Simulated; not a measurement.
# Single-point calculation of Cs$_{2}$TlGaI$_{6}$

System: Cs$_{2}$TlGaI$_{6}$ (Fm-3m, 10 atoms in the cell).
Method: DFT PBEsol, scalar-relativistic, plane waves, PAW, no spin polarisation.

The structure derives from a Materials Project entry. Figures and captions count atoms from 1; the log counts them from 0 in places.

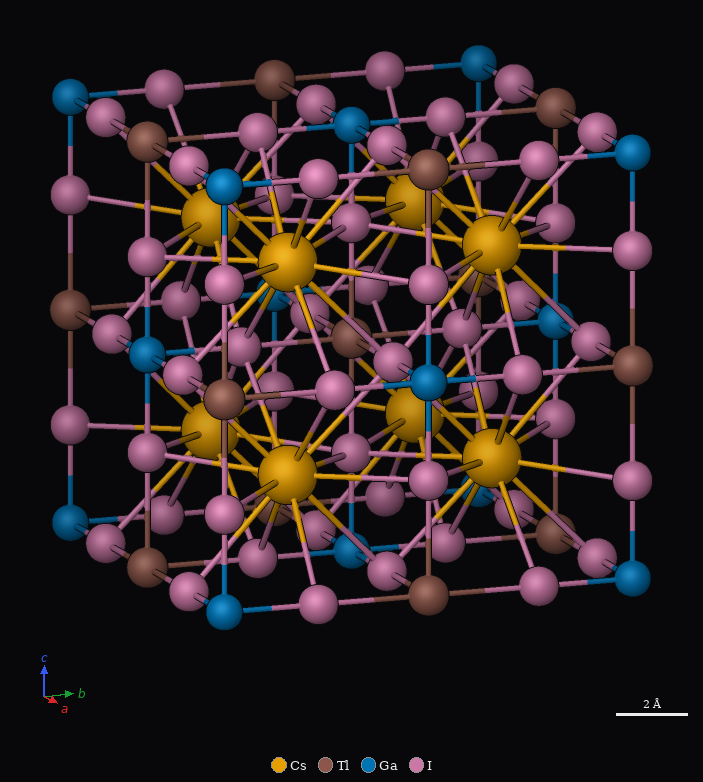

**Figure 1.** The structure (ball-and-stick view of the cell 4 times as large as that of the calculation, set on its symmetry axes, seen slightly off an axis). Near neighbours in the crystal (not all of them lie inside the picture): Cs has 12 I at 4.37 Å; Tl has 6 I at 3.33 Å; Ga has 6 I at 2.84 Å; I has 4 Cs at 4.37 Å, 1 Ga at 2.84 Å and 1 Tl at 3.33 Å.

Input file
```yaml
crystal:
  lattice:
    - [0.0, 6.168076, 6.168076]
    - [6.168076, 0.0, 6.168076]
    - [6.168076, 6.168076, 0.0]
  atoms:
    - { symbol: Cs, position: [0.75, 0.75, 0.75] }
    - { symbol: Cs, position: [0.25, 0.25, 0.25] }
    - { symbol: Tl, position: [0.5, 0.5, 0.5] }
    - { symbol: Ga, position: [0.0, 0.0, 0.0] }
    - { symbol: I, position: [0.770101, 0.229899, 0.229899] }
    - { symbol: I, position: [0.229899, 0.229899, 0.770101] }
    - { symbol: I, position: [0.229899, 0.770101, 0.770101] }
    - { symbol: I, position: [0.229899, 0.770101, 0.229899] }
    - { symbol: I, position: [0.770101, 0.229899, 0.770101] }
    - { symbol: I, position: [0.770101, 0.770101, 0.229899] }
basis:
  ecutwfc: 420
  fft_grid_basis: typed
kpoints:
  mp_grid: { grid: [4, 4, 4] }
hamiltonian:
  xc: pbesol
  pseudopotentials: { kind: paw }
scf:
  occupations: { method: gaussian, width: 0.05 }
output:
  forces: true
  stress: true
  eigenvalues: true
  bader: true
  write_density: true
  volumetric_format: npy
```

Run on 2 threads of Arm Neoverse N1, 98 GiB of memory available, shared host.

Launch command:
```bash
dft run input.yaml --threads 2 --pin off --max-ram 4096MiB --backend cpu --events-out ev --progress --plain --runs-dir out
```

The program's output
```
Engine: dft, aarch64-unknown-linux-gnu
Pseudopotentials: kind: paw
Pseudopotential: Cs, paw, valence charge 9, recommended cutoff 420 eV (normal), Cs.paw
Pseudopotential: Tl, paw, valence charge 13, recommended cutoff 420 eV (normal), Tl.paw
Pseudopotential: Ga, paw, valence charge 13, recommended cutoff 420 eV (normal), Ga.paw
Pseudopotential: I, paw, valence charge 17, recommended cutoff 420 eV (normal), I.paw
Functional definition: PBEsol
  exchange = pbesol_x
  correlation = pbesol_c
Crystal: 10 atoms, lattice volume = 469.331 Å³
Basis set: ecut = 420 eV, 9257 PW (Γ), exchange–correlation on 120×120×120 points (8 copies of the dense FFT grid, shifted against one another)
Bands: 88, of which v1, the nominal top of the filled ones, is band 73 counted from 1 (72 counted from 0)
Symmetry: 48 space group operations
Space group: Fm-3m (ITA 225), of the structure as read, at distance tolerance 7.8e-5 Å
k-points: 8 of 64
Non-local potential: Cs, projectors of the file, l = 0: 3, l = 1: 2, l = 2: 2, l = 3: 2
Non-local potential: Tl, projectors of the file, l = 0: 2, l = 1: 2, l = 2: 2, l = 3: 1
Non-local potential: Ga, projectors of the file, l = 0: 2, l = 1: 2, l = 2: 3, l = 3: 1
Non-local potential: I, projectors of the file, l = 0: 2, l = 1: 2, l = 2: 2, l = 3: 2
PAW form: soft (Blöchl's): semilocal exchange-correlation on the pseudo side does not see the compensation charge
PAW frozen core: Cs, regenerated for the run's functional, and the local potential with it (the file was generated under x = pbe(κ = 0.804, μ = 0.2195149727645171), c = pbe(β = 0.06672455060314922))
PAW frozen core: Tl, regenerated for the run's functional, and the local potential with it (the file was generated under x = pbe(κ = 0.804, μ = 0.2195149727645171), c = pbe(β = 0.06672455060314922))
PAW frozen core: Ga, regenerated for the run's functional, and the local potential with it (the file was generated under x = pbe(κ = 0.804, μ = 0.2195149727645171), c = pbe(β = 0.06672455060314922))
PAW frozen core: I, regenerated for the run's functional, and the local potential with it (the file was generated under x = pbe(κ = 0.804, μ = 0.2195149727645171), c = pbe(β = 0.06672455060314922))
PAW one-centre angular grid: Cs, 194 points (default); XC on 64 Gauss nodes
PAW one-centre angular grid: Tl, 590 points (default); XC on 64 Gauss nodes
PAW one-centre angular grid: Ga, 590 points (default); XC on 64 Gauss nodes
PAW one-centre angular grid: I, 590 points (default); XC on 64 Gauss nodes
Initial density: superposition of atomic densities (neutral atoms: chi_scale 0, normalization atom), corrected by the library's trained network
Initial wavefunctions: pseudopotential atomic-orbital guess
Functional: x = pbesol(κ = 0.804, μ = 0.12345679012345678), c = pbesol(β = 0.046)
SCF iter   1: F=—  HF=-70812.931166 eV  |F-HF|=—  |Δ(HF+E_count)|=         —  Δρ=1.51e-3  dr2=1.03e-2  ethr=1.77e-3  ⟨swp⟩=7.1  Hψ=2961  notcnv=0  defer=36
preconditioner: auto → Resta (q_TF=auto, 2.246 Å⁻¹)  ε∞=2.8  [insulator: Δε(μ)=0.530 eV  Ē_g=11.521 eV  σ=0.050 eV  W_gap=1.00  n_scr=88 (ndim 8)  ℏωp=15.5 eV  f_vac=0.144  D(μ)=0.00/eV (n_scr^D=0)  ε∞_Penn≈2.8]
SCF iter   2: F=—  HF=-70812.926425 eV  |F-HF|=—  |Δ(HF+E_count)|=   4.74e-3  Δρ=9.81e-4  dr2=3.26e-3  ethr=7.09e-6  ⟨swp⟩=2.0  Hψ=1401  notcnv=0  defer=56
SCF iter   3: F=—  HF=-70812.927437 eV  |F-HF|=—  |Δ(HF+E_count)|=   1.01e-3  Δρ=3.66e-4  dr2=5.20e-4  ethr=2.23e-6  ⟨swp⟩=2.0  Hψ=1203  notcnv=0  defer=35
automatic band count: iteration 3 solves 85 bands in place of 88: the levels show a gap, and the empty bands left out lie too high to hold charge; the band table lists the bands solved (type scf.n_extra_bands for more)
SCF iter   4: F=—  HF=-70812.927047 eV  |F-HF|=—  |Δ(HF+E_count)|=   3.90e-4  Δρ=1.26e-4  dr2=7.37e-5  ethr=3.56e-7  ⟨swp⟩=2.0  Hψ=1203  notcnv=0  defer=35
SCF iter   5: F=—  HF=-70812.927261 eV  |F-HF|=—  |Δ(HF+E_count)|=   2.14e-4  Δρ=4.54e-5  dr2=8.45e-6  ethr=5.05e-8  ⟨swp⟩=2.0  Hψ=1203  notcnv=0  defer=35
SCF iter   6: F=—  HF=-70812.927259 eV  |F-HF|=—  |Δ(HF+E_count)|=   2.85e-6  Δρ=1.31e-5  dr2=1.05e-6  ethr=5.79e-9  ⟨swp⟩=2.0  Hψ=1203  notcnv=0  defer=35
SCF iter   7: F=—  HF=-70812.927259 eV  |F-HF|=—  |Δ(HF+E_count)|=   4.64e-7  Δρ=5.87e-6  dr2=3.48e-7  ethr=7.19e-10  ⟨swp⟩=2.0  Hψ=947  notcnv=0  defer=35
SCF iter   8: F=-70812.927259 eV  HF=-70812.927259 eV  |F-HF|=2.75e-8  |Δ(HF+E_count)|=   2.10e-7  Δρ=2.14e-6  dr2=2.77e-8  ethr=6.85e-11  ⟨swp⟩=11.9  Hψ=3755  notcnv=0
SCF 1 converged in 8 iterations: F = -70812.927259 eV  dr2 = 2.77e-8
  greatest PAW one-centre occupation: 0.999 electrons in one spin orbital (limit 2), on the I atom at site 8 (counted from 0), in its partial waves of l = 2
```

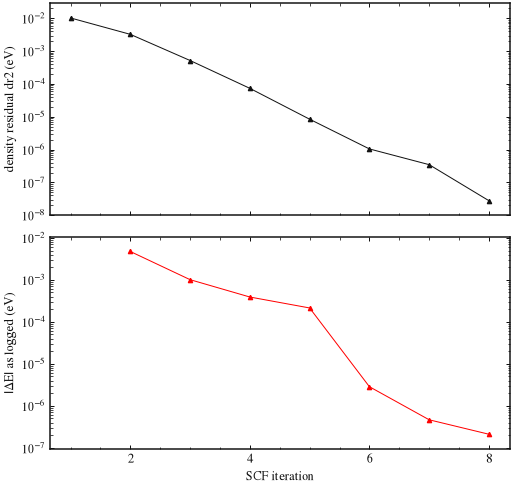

**Figure 2.** Convergence of the self-consistent field: density residual dr2 and size of the energy change against the SCF iteration. The residual falls at every step.

```
SCF converged after 8 iterations
Free energy (F): -70812.927259 eV
Harris-Foulkes:  -70812.927259 eV  (|F-HF|=2.75e-8)
Internal energy: -70812.927259 eV  (E = F + TS)
E sigma→0 (E₀):  -70812.927259 eV
Fermi energy:    3.911397 eV
--- Per-component energies (eV) ---
  E_band       = -2716.597701
  E_kinetic    = 1862.661139
  E_local      = -19001.585398  (includes V_loc(G=0)·N_el)
  E_nonlocal   = 277.494613
  E_hartree    = 9298.474592
  E_xc         = -1401.501141
  E_vxc        = -1217.338535  (∫ρ·V_xc dr)
  E_paw        = -50355.673133  (= ΣΔE_a)
  E_vpaw       = -3234.787079  (= ΣTr[D̂ρ^β])
  E_aug_tail   = 0.000016  (compensation charges beyond the density's cutoff)
  E_ewald      = -11496.460363
  E_core_change = 3.662415  (= ΣΔE_core)
  E_smearing   = -0.000000  (= −TS)
  E_closure    = 0.000000  (closes the sum)
  Σ components = -70812.927259   (vs F -70812.927259, Δ=0.00e0)
--- Forces (eV/Å), atoms counted from 1 ---
  atom   1  Cs     0.00000000    -0.00000000     0.00000000
  atom   2  Cs     0.00000000     0.00000000    -0.00000000
  atom   3  Tl     0.00000000     0.00000000     0.00000000
  atom   4  Ga     0.00000000     0.00000000     0.00000000
  atom   5  I     -0.08784734     0.00000000    -0.00000000
  atom   6  I      0.00000000    -0.00000000    -0.08784734
  atom   7  I      0.08784734    -0.00000000     0.00000000
  atom   8  I     -0.00000000    -0.08784734     0.00000000
  atom   9  I      0.00000000     0.08784734     0.00000000
  atom  10  I      0.00000000    -0.00000000     0.08784734
  max |Σ_I F_I| component: 1.39e-17 eV/Å
--- Stress (GPa, compression-positive) ---
       -1.201087      -0.000000       0.000000
        0.000000      -1.201087       0.000000
        0.000000      -0.000000      -1.201087
  P = ⅓ Tr σ = -1.2011 GPa (-12.011 kbar)
--- Band table (eV; the first three rows and the last of 8) ---
  k-point 0: bands = ["-40.1387", "-40.1382", "-40.1382", "-40.1382", "-40.1380", "-40.1380", "-40.0922", "-40.0922", "-40.0922", "-40.0917", "-40.0917", "-40.0917", "-40.0916", "-40.0916", "-40.0916", "-40.0911", "-40.0911", "-40.0911", "-39.9609", "-39.9608", "-39.9608", "-39.9608", "-39.9607", "-39.9607", "-39.9603", "-39.9603", "-39.9601", "-39.9601", "-39.9601", "-39.9598", "-17.1763", "-17.1750", "-11.0373", "-11.0373", "-10.9689", "-10.9689", "-10.9689", "-8.3381", "-7.7524", "-7.7524", "-7.7524", "-7.5820", "-7.5820", "-6.6213", "-6.6213", "-6.6213", "-6.5428", "-6.5428", "-3.9699", "-3.9699", "-3.9699", "-3.9469", "-3.9469", "-3.9469", "-2.7043", "-0.2343", "0.5496", "0.5496", "0.5496", "1.7121", "1.7121", "1.7121", "2.7729", "2.7729", "2.7729", "2.8433", "2.8433", "3.0000", "3.0000", "3.0000", "3.4645", "3.4645", "3.4645", "5.7852", "6.4662", "6.4662", "6.4662", "7.2006", "8.0163", "8.1236", "8.1236", "8.6302", "8.6302", "8.6302", "9.2048"]
  k-point 1: bands = ["-40.1387", "-40.1382", "-40.1382", "-40.1382", "-40.1380", "-40.1380", "-40.0922", "-40.0922", "-40.0922", "-40.0917", "-40.0917", "-40.0917", "-40.0916", "-40.0916", "-40.0915", "-40.0911", "-40.0911", "-40.0911", "-39.9609", "-39.9608", "-39.9608", "-39.9608", "-39.9607", "-39.9607", "-39.9603", "-39.9603", "-39.9601", "-39.9601", "-39.9601", "-39.9598", "-17.1761", "-17.1752", "-11.0373", "-11.0373", "-10.9689", "-10.9689", "-10.9689", "-8.3035", "-7.8080", "-7.7780", "-7.7780", "-7.5449", "-7.5449", "-6.6213", "-6.6213", "-6.6213", "-6.5614", "-6.5614", "-3.9625", "-3.9625", "-3.9520", "-3.9457", "-3.9457", "-3.9380", "-2.4785", "-0.9328", "0.7414", "0.7414", "1.1859", "1.6925", "1.7756", "1.7756", "2.4730", "2.4730", "2.6302", "2.6302", "2.8397", "2.8900", "3.0002", "3.0002", "3.3296", "3.3296", "3.3745", "4.8551", "7.1401", "7.1401", "7.3388", "7.7194", "8.2945", "8.4055", "8.4055", "8.9556", "8.9970", "8.9970", "9.3361"]
  k-point 2: bands = ["-40.1387", "-40.1382", "-40.1382", "-40.1382", "-40.1380", "-40.1380", "-40.0922", "-40.0922", "-40.0922", "-40.0917", "-40.0917", "-40.0917", "-40.0916", "-40.0916", "-40.0915", "-40.0911", "-40.0911", "-40.0911", "-39.9609", "-39.9608", "-39.9608", "-39.9608", "-39.9607", "-39.9607", "-39.9603", "-39.9603", "-39.9601", "-39.9601", "-39.9601", "-39.9598", "-17.1756", "-17.1756", "-11.0373", "-11.0373", "-10.9689", "-10.9689", "-10.9689", "-8.2599", "-7.8722", "-7.7974", "-7.7974", "-7.5133", "-7.5133", "-6.6213", "-6.6213", "-6.6212", "-6.5805", "-6.5805", "-3.9512", "-3.9512", "-3.9485", "-3.9485", "-3.9319", "-3.9312", "-2.0255", "-1.6226", "1.0501", "1.0501", "1.5663", "1.6840", "1.7813", "1.7813", "2.0917", "2.0917", "2.4417", "2.4417", "2.9160", "2.9400", "3.0269", "3.0269", "3.2287", "3.2287", "3.2514", "4.1826", "7.9679", "8.1466", "8.1466", "8.3796", "8.8466", "8.9063", "8.9427", "8.9427", "8.9664", "8.9664", "9.1044"]
  k-point 7: bands = ["-40.1386", "-40.1382", "-40.1382", "-40.1382", "-40.1381", "-40.1380", "-40.0922", "-40.0922", "-40.0922", "-40.0917", "-40.0917", "-40.0917", "-40.0916", "-40.0916", "-40.0916", "-40.0911", "-40.0911", "-40.0911", "-39.9609", "-39.9608", "-39.9608", "-39.9608", "-39.9607", "-39.9607", "-39.9603", "-39.9603", "-39.9601", "-39.9601", "-39.9601", "-39.9598", "-17.1756", "-17.1756", "-11.0374", "-11.0373", "-10.9689", "-10.9689", "-10.9689", "-8.2683", "-7.8307", "-7.7606", "-7.7606", "-7.6147", "-7.5359", "-6.6212", "-6.6212", "-6.6212", "-6.6021", "-6.5678", "-3.9426", "-3.9426", "-3.9393", "-3.9370", "-3.9367", "-3.9358", "-1.9152", "-1.4784", "0.7301", "0.7301", "1.2332", "1.7069", "1.7069", "2.0648", "2.0727", "2.4323", "2.4323", "2.6725", "2.6725", "2.7967", "2.8601", "2.8963", "3.2027", "3.2027", "3.5958", "4.8750", "7.1407", "7.1407", "8.3604", "8.9158", "8.9158", "8.9582", "9.2536", "9.2969", "9.3703", "9.3703", "9.3851"]
--- Bader charges: 10 sites ---
  site symbol  charge [e]  shift [e]
     0     Cs      0.8605     0.0000
     1     Cs      0.8605     0.0000
     2     Tl      0.5378     0.0000
     3     Ga      0.9325     0.0003
     4      I     -0.5319     0.0001
     5      I     -0.5319     0.0001
     6      I     -0.5319     0.0001
     7      I     -0.5319     0.0001
     8      I     -0.5319     0.0001
     9      I     -0.5319     0.0001
  estimated error of the sums over rays = 5.6e-4 e
```

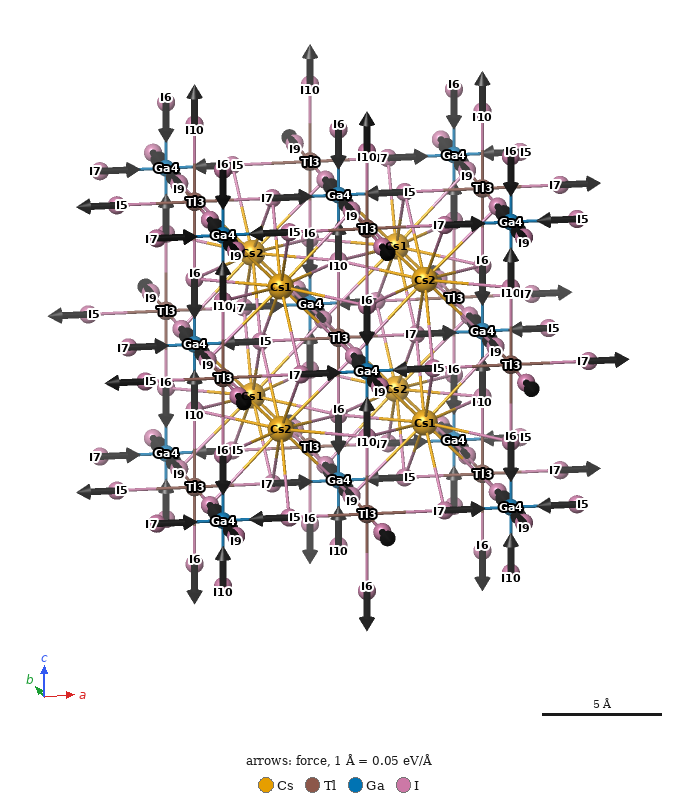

**Figure 3.** Forces on the atoms as black arrows (ball-and-stick view of the cell 4 times as large as that of the calculation, set on its symmetry axes, seen slightly off an axis; bonded neighbours outside the cell are drawn too; atoms are numbered from 1 in the order of the input). The largest act on all 6 I atoms (0.09 eV/Å). The geometry is not a stationary point of this energy.

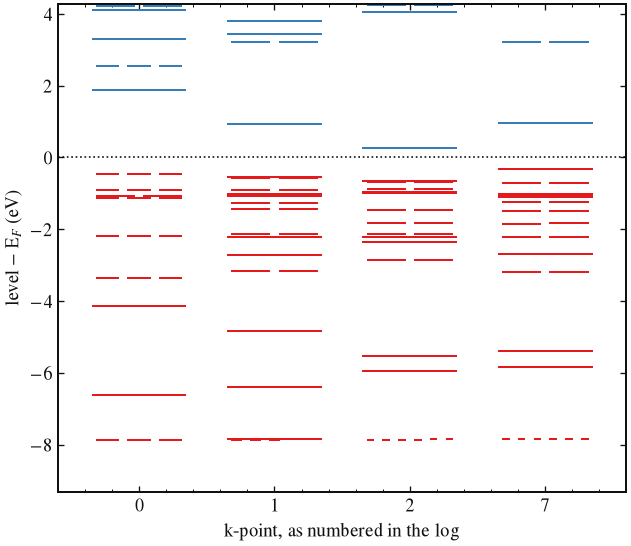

**Figure 4.** Kohn–Sham levels near the Fermi level (dotted) at the few k-points that the log prints; levels within 0.02 eV of each other stand side by side. Among these points the highest filled and lowest empty levels are 0.59 eV apart; the gap on the full mesh, 0.54 eV, has an edge at a point that isn't printed.

Results in brief

- outcome: converged
- space group (tolerance 0.01 Å): Fm-3m (225)
- electrons treated: 146
- free energy: −70812.9273 eV
- Fermi energy: 3.911 eV
- gap on the k-point mesh: 0.54 eV
- pressure: −1.20 GPa
- largest force (length of the vector): 0.088 eV/Å
- wall time: 58 s (CPU time 1.9 min)
- peak memory: 0.99 GiB

Notes

Spin–orbit coupling is left out, which matters for Tl.
